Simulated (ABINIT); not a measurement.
Geometry relaxation of ZrTiN₂ (part 1 of 3)

ZrTiN₂ (4 atoms in the cell), computed with Kohn-Sham DFT of a periodic cell, r2SCAN, JTH PAW PBE v2.0, no spin polarisation (ABINIT 10.8.3).

The structure derives from a Materials Project entry.

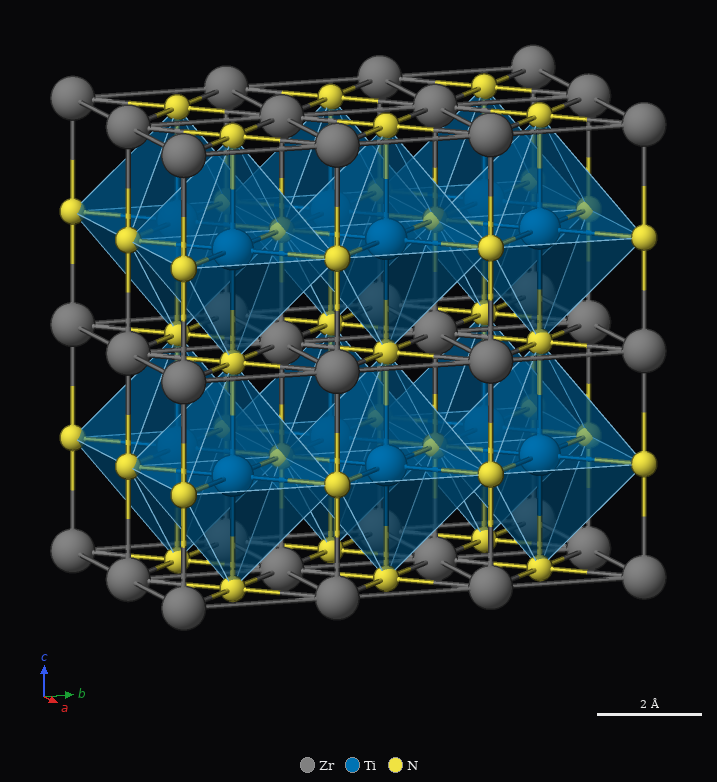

**Figure 1.** The starting structure (polyhedral view of the cell of the calculation, repeated 2 × 3 × 2, seen slightly off an axis; polyhedra are completed across the faces of the cell). An atom can appear more than once, as a periodic image.

The input
```
pp_dirpath "./"
pseudos "Zr.GGA_PBE-JTH.xml, Ti.GGA_PBE-JTH.xml, N.GGA_PBE-JTH.xml"

acell 5.9691591681 5.9691591681 8.4275416781
rprim
     1.0000000000     0.0000000000     0.0000000000
     0.0000000000     1.0000000000     0.0000000000
     0.0000000000     0.0000000000     1.0000000000
ntypat 3
znucl 40 22 7
natom 4
typat 1 2 3 3
xred
     0.0000000000     0.0000000000     0.0000000000
     0.5000000000     0.5000000000     0.5000000000
     0.5000000000     0.5000000000     0.0000000000
     0.0000000000     0.0000000000     0.5000000000
chkprim 0
chksymtnons 0
tolsym 1.0e-6

ecut 31.0
pawecutdg 53.0

kptopt 1
ngkpt 4 4 3
nshiftk 1
shiftk 0.0 0.0 0.0

ixc -497498
usekden 1
pawxcdev 0

nband 21
occopt 3
tsmear 0.00183747

nstep 100
tolvrs 1.0e-7

iomode 3
prtwf 0
prtden 0
prteig 0
prtebands 0
prtvol 2

ionmov 2
ntime 60
tolmxf 0.0005
optcell 2
dilatmx 1.08
ecutsm 0.5
```

Hardware: 4 threads of Arm Neoverse V2, 24 GiB of memory available, shared host.

Run as:
```bash
mpirun --bind-to none -np 4 abinit run.abi > log 2>&1
```

Log
```
.Version 10.8.3 of ABINIT
 Symmetries : space group P4/m m m (#123); Bravais tP (primitive tetrag.)
================================================================================
 Values of the parameters that define the memory need of the present run
     intxc =       0    ionmov =       2      iscf =      17    lmnmax =      18
     lnmax =       6     mgfft =      48  mpssoang =       3    mqgrid =    3001
     natom =       4  nloc_mem =       2    nspden =       1   nspinor =       1
    nsppol =       1      nsym =      16    n1xccc =       1    ntypat =       3
    occopt =       3   xclevel =       2
       mpw =        3145          nfft =       62208          nkpt =          12
Pmy_natom=         1
 PAW method is used; the additional fine FFT grid is defined by:
   mgfftf=        60    nfftf =    121500
================================================================================
================================================================================

--------------------------------------------------------------------------------
------------- Echo of variables that govern the present computation ------------
--------------------------------------------------------------------------------
 -outvars: echo values of preprocessed input variables --------
            acell      5.9691591681E+00  5.9691591681E+00  8.4275416781E+00 Bohr
              amu      9.12240000E+01  4.78800000E+01  1.40067400E+01
          chkprim           0
      chksymtnons           0
          dilatmx      1.08000000E+00
             ecut      3.10000000E+01 Hartree
           ecutsm      5.00000000E-01 Hartree
           ionmov           2
              ixc     -497498
         kptrlatt        4    0    0      0    4    0      0    0    3
          kptrlen      2.38766367E+01
            natom           4
            nband          21
            ngfft          36      36      48
          ngfftdg          45      45      60
             nkpt          12
            nstep         100
             nsym          16
            ntime          60
           ntypat           3
           occopt           3
          optcell           2
        pawecutdg      5.30000000E+01 Hartree
         pawxcdev           0
           prtden           0
        prtebands           0
           prteig           0
          prtkden           1
           prtvol           2
            prtwf           0
          spgroup         123
           tolmxf      5.00000000E-04
           tolsym      1.00000000E-06
           tolvrs      1.00000000E-07
           tsmear      1.83747000E-03 Hartree
            typat      1  2  3  3
          usekden           1
           useylm           1
           xangst      0.0000000000E+00  0.0000000000E+00  0.0000000000E+00
                       1.5793714989E+00  1.5793714989E+00  2.2298314985E+00
                       1.5793714989E+00  1.5793714989E+00  0.0000000000E+00
                       0.0000000000E+00  0.0000000000E+00  2.2298314985E+00
            xcart      0.0000000000E+00  0.0000000000E+00  0.0000000000E+00
                       2.9845795841E+00  2.9845795841E+00  4.2137708390E+00
                       2.9845795841E+00  2.9845795841E+00  0.0000000000E+00
                       0.0000000000E+00  0.0000000000E+00  4.2137708390E+00
             xred      0.0000000000E+00  0.0000000000E+00  0.0000000000E+00
                       5.0000000000E-01  5.0000000000E-01  5.0000000000E-01
                       5.0000000000E-01  5.0000000000E-01  0.0000000000E+00
                       0.0000000000E+00  0.0000000000E+00  5.0000000000E-01
            znucl       40.00000   22.00000    7.00000

================================================================================

 chkinp: Checking input parameters for consistency.

================================================================================
== DATASET  1 ==================================================================

--- !DatasetInfo
iteration_state: {dtset: 1, }
dimensions: {natom: 4, nkpt: 12, mband: 21, nsppol: 1, nspinor: 1, nspden: 1, mpw: 3145, }
cutoff_energies: {ecut:  31.0, pawecutdg:  53.0, }
electrons: {nelect:   3.40000000E+01, charge:   0.00000000E+00, occopt:   3.00000000E+00, tsmear:   1.83747000E-03, }
meta: {optdriver: 0, ionmov: 2, optcell: 2, iscf: 17, paral_kgb: 0, }
...

 Real(R)+Recip(G) space primitive vectors, cartesian coordinates (Bohr,Bohr^-1):
 R(1)=  5.9691592  0.0000000  0.0000000  G(1)=  0.1675278  0.0000000  0.0000000
 R(2)=  0.0000000  5.9691592  0.0000000  G(2)=  0.0000000  0.1675278  0.0000000
 R(3)=  0.0000000  0.0000000  8.4275417  G(3)=  0.0000000  0.0000000  0.1186586
 Unit cell volume ucvol=  3.0028057E+02 bohr^3
 Angles (23,13,12)=  9.00000000E+01  9.00000000E+01  9.00000000E+01 degrees

 Coarse grid specifications (used for wave-functions):

 getcut: wavevector=  0.0000  0.0000  0.0000  ngfft=  36  36  48
         ecut(hartree)=     36.158   => boxcut(ratio)=   2.10412

 Fine grid specifications (used for densities):

 getcut: wavevector=  0.0000  0.0000  0.0000  ngfft=  45  45  60
         ecut(hartree)=     61.819   => boxcut(ratio)=   2.01152

--- Pseudopotential description ------------------------------------------------
- pspini: atom type   1  psp file is ./Zr.GGA_PBE-JTH.xml
 Pseudopotential format is: paw10
 basis_size (lnmax)=  6 (lmn_size= 18), orbitals=   0   0   1   1   2   2
 Spheres core radius: rc_sph= 2.22030268
 Shapefunction is BESSEL type: shapef(r,l)=aa(1,l)*jl(q(1,l)*r)+aa(2,l)*jl(q(2,l)*r)
 Radius for shape functions =  2.22030268
 Compensation charge density is not taken into account in XC energy/potential

- pspini: atom type   2  psp file is ./Ti.GGA_PBE-JTH.xml
 Pseudopotential format is: paw10
 basis_size (lnmax)=  6 (lmn_size= 18), orbitals=   0   0   1   1   2   2
 Spheres core radius: rc_sph= 2.30802695
 Shapefunction is BESSEL type: shapef(r,l)=aa(1,l)*jl(q(1,l)*r)+aa(2,l)*jl(q(2,l)*r)
 Radius for shape functions =  2.01037111
 Compensation charge density is not taken into account in XC energy/potential

- pspini: atom type   3  psp file is ./N.GGA_PBE-JTH.xml
 Pseudopotential format is: paw10
 basis_size (lnmax)=  4 (lmn_size=  8), orbitals=   0   0   1   1
 Spheres core radius: rc_sph= 1.20497474
 Shapefunction is SIN type: shapef(r)=[sin(pi*r/rshp)/(pi*r/rshp)]**2
 Radius for shape functions =  1.00243812
 Compensation charge density is not taken into account in XC energy/potential

   1.60757191E+03                                ecore*ucvol(ha*bohr**3)
--------------------------------------------------------------------------------

================================================================================

=== [ionmov= 2] Broyden-Fletcher-Goldfarb-Shanno method (forces)
================================================================================

--- Iteration: ( 1/60) Internal Cycle: (1/1)
--------------------------------------------------------------------------------

---SELF-CONSISTENT-FIELD CONVERGENCE--------------------------------------------

--- !BeginCycle
iteration_state: {dtset: 1, itime: 1, icycle: 1, }
solver: {iscf: 17, nstep: 100, nline: 4, wfoptalg: 10, }
tolerances: {tolvrs: 1.00E-07, }
...

     iter   Etot(hartree)      deltaE(h)  residm     nres2
 ETOT  1  -107.72907090652    -1.077E+02 4.469E+00 2.705E+01
 ETOT  2  -109.29979854558    -1.571E+00 1.086E-01 6.109E+01
 ETOT  3  -109.22320568185     7.659E-02 3.005E-01 1.802E+01
 ETOT  4  -109.21943627615     3.769E-03 1.700E-02 7.178E+00
 ETOT  5  -109.21508362165     4.353E-03 3.637E-02 1.156E+00
 ETOT  6  -109.21539947631    -3.159E-04 7.196E-03 7.959E-02
 ETOT  7  -109.21554926423    -1.498E-04 6.869E-03 1.309E-02
 ETOT  8  -109.21555550382    -6.240E-06 1.579E-03 2.565E-03
 ETOT  9  -109.21555636062    -8.568E-07 2.048E-03 2.095E-04
 ETOT 10  -109.21555679810    -4.375E-07 4.461E-04 4.166E-05
 ETOT 11  -109.21555682499    -2.689E-08 7.651E-04 6.482E-07
 ETOT 12  -109.21555685814    -3.315E-08 3.021E-04 1.077E-06
 ETOT 13  -109.21555686340    -5.262E-09 2.707E-04 1.383E-07
 ETOT 14  -109.21555686519    -1.786E-09 2.117E-04 1.556E-08

 At SCF step   14       nres2   =  1.56E-08 < tolvrs=  1.00E-07 =>converged.

Result for kinetic energy density :

--------------------------------------------------------------------------------
 Total kinetic energy density [Ha/Bohr^3]
)     Maximum=    2.6483E+00  at reduced coord.    0.0000    0.0000    0.5000
)     Minimum=    7.3925E-03  at reduced coord.    0.4889    0.0000    0.2667
   Integrated=    3.1849E+01
--------------------------------------------------------------------------------

 Cartesian components of stress tensor (hartree/bohr^3)
  sigma(1 1)=  2.57494598E-05  sigma(3 2)=  0.00000000E+00
  sigma(2 2)=  2.57494598E-05  sigma(3 1)=  0.00000000E+00
  sigma(3 3)=  7.98269165E-05  sigma(2 1)=  0.00000000E+00

--- !ResultsGS
iteration_state: {dtset: 1, itime: 1, icycle: 1, }
comment   : Summary of ground state results
lattice_vectors:
- [  5.9691592,   0.0000000,   0.0000000, ]
- [  0.0000000,   5.9691592,   0.0000000, ]
- [  0.0000000,   0.0000000,   8.4275417, ]
lattice_lengths: [   5.96916,    5.96916,    8.42754, ]
lattice_angles: [ 90.000,  90.000,  90.000, ] # degrees, (23, 13, 12)
lattice_volume:   3.0028057E+02
convergence: {deltae: -1.786E-09, res2:  1.556E-08, residm:  2.117E-04, diffor: null, }
etotal    :  -1.09215557E+02
entropy   :   0.00000000E+00
fermie    :   4.68947518E-01
cartesian_stress_tensor: # hartree/bohr^3
- [  2.57494598E-05,   0.00000000E+00,   0.00000000E+00, ]
- [  0.00000000E+00,   2.57494598E-05,   0.00000000E+00, ]
- [  0.00000000E+00,   0.00000000E+00,   7.98269165E-05, ]
pressure_GPa:  -1.2879E+00
xred      :
- [  0.0000E+00,   0.0000E+00,   0.0000E+00, Zr]
- [  5.0000E-01,   5.0000E-01,   5.0000E-01, Ti]
- [  5.0000E-01,   5.0000E-01,   0.0000E+00,  N]
- [  0.0000E+00,   0.0000E+00,   5.0000E-01,  N]
cartesian_forces: # hartree/bohr
- [ -0.00000000E+00,  -0.00000000E+00,  -0.00000000E+00, ]
- [ -0.00000000E+00,  -0.00000000E+00,  -0.00000000E+00, ]
- [ -0.00000000E+00,  -0.00000000E+00,  -0.00000000E+00, ]
- [ -0.00000000E+00,  -0.00000000E+00,  -0.00000000E+00, ]
force_length_stats: {min:   0.00000000E+00, max:   0.00000000E+00, mean:   0.00000000E+00, }
...

 Integrated electronic density in atomic spheres:
 ------------------------------------------------
 Atom  Sphere_radius  Integrated_density
    1        2.22030          9.08915426
    2        2.30803         10.17752273
    3        1.20497          2.55349617
    4        1.20497          2.54920710

---OUTPUT-----------------------------------------------------------------------

 Cartesian coordinates (xcart) [bohr]
  0.00000000000000E+00  0.00000000000000E+00  0.00000000000000E+00
  2.98457958405000E+00  2.98457958405000E+00  4.21377083905000E+00
  2.98457958405000E+00  2.98457958405000E+00  0.00000000000000E+00
  0.00000000000000E+00  0.00000000000000E+00  4.21377083905000E+00
 Reduced coordinates (xred)
  0.00000000000000E+00  0.00000000000000E+00  0.00000000000000E+00
  5.00000000000000E-01  5.00000000000000E-01  5.00000000000000E-01
  5.00000000000000E-01  5.00000000000000E-01  0.00000000000000E+00
  0.00000000000000E+00  0.00000000000000E+00  5.00000000000000E-01
 Cartesian forces (fcart) [Ha/bohr]; max,rms= 0.00000E+00 0.00000E+00 (free atoms)
 -0.00000000000000E+00 -0.00000000000000E+00 -0.00000000000000E+00
 -0.00000000000000E+00 -0.00000000000000E+00 -0.00000000000000E+00
 -0.00000000000000E+00 -0.00000000000000E+00 -0.00000000000000E+00
 -0.00000000000000E+00 -0.00000000000000E+00 -0.00000000000000E+00
 Gradient of E wrt nuclear positions in reduced coordinates (gred)
  0.00000000000000E+00  0.00000000000000E+00  0.00000000000000E+00
  0.00000000000000E+00  0.00000000000000E+00  0.00000000000000E+00
  0.00000000000000E+00  0.00000000000000E+00  0.00000000000000E+00
  0.00000000000000E+00  0.00000000000000E+00  0.00000000000000E+00
 Scale of Primitive Cell (acell) [bohr]
  5.96915916810000E+00  5.96915916810000E+00  8.42754167810000E+00
 Real space primitive translations (rprimd) [bohr]
  5.96915916810000E+00  0.00000000000000E+00  0.00000000000000E+00
  0.00000000000000E+00  5.96915916810000E+00  0.00000000000000E+00
  0.00000000000000E+00  0.00000000000000E+00  8.42754167810000E+00
 Unitary Cell Volume (ucvol) [Bohr^3]=  3.00280567571426E+02
 Angles (23,13,12)= [degrees]
  9.00000000000000E+01  9.00000000000000E+01  9.00000000000000E+01
 Lengths [Bohr]
  5.96915916810000E+00  5.96915916810000E+00  8.42754167810000E+00
 Stress tensor in cartesian coordinates (strten) [Ha/bohr^3]
  2.57494597549028E-05  0.00000000000000E+00  0.00000000000000E+00
  0.00000000000000E+00  2.57494597549028E-05  0.00000000000000E+00
  0.00000000000000E+00  0.00000000000000E+00  7.98269164510451E-05
 Total energy (etotal) [Ha]= -1.09215556865187E+02

--- Iteration: ( 2/60) Internal Cycle: (1/1)
--------------------------------------------------------------------------------

---SELF-CONSISTENT-FIELD CONVERGENCE--------------------------------------------

--- !BeginCycle
iteration_state: {dtset: 1, itime: 2, icycle: 1, }
solver: {iscf: 17, nstep: 100, nline: 4, wfoptalg: 10, }
tolerances: {tolvrs: 1.00E-07, }
...

     iter   Etot(hartree)      deltaE(h)  residm     nres2
 ETOT  1  -109.21581655498    -1.092E+02 2.754E-02 1.532E-01
 ETOT  2  -109.21601969263    -2.031E-04 9.232E-03 2.729E-01
 ETOT  3  -109.21560901229     4.107E-04 1.826E-03 1.781E-02
 ETOT  4  -109.21562716051    -1.815E-05 1.365E-03 5.352E-04
 ETOT  5  -109.21563201002    -4.850E-06 9.346E-05 9.061E-05
 ETOT  6  -109.21563208082    -7.080E-08 7.263E-04 1.049E-05
 ETOT  7  -109.21563210940    -2.859E-08 1.149E-04 2.126E-06
 ETOT  8  -109.21563211184    -2.439E-09 3.410E-05 2.457E-07
 ETOT  9  -109.21563211353    -1.687E-09 1.072E-04 4.363E-08

 At SCF step    9       nres2   =  4.36E-08 < tolvrs=  1.00E-07 =>converged.

Result for kinetic energy density :
```

The r2SCAN cell relaxation behind this (4 atoms in its input) needed 90 s of wall time on 4 MPI ranks of Arm Neoverse V2. The machine was shared with other jobs.
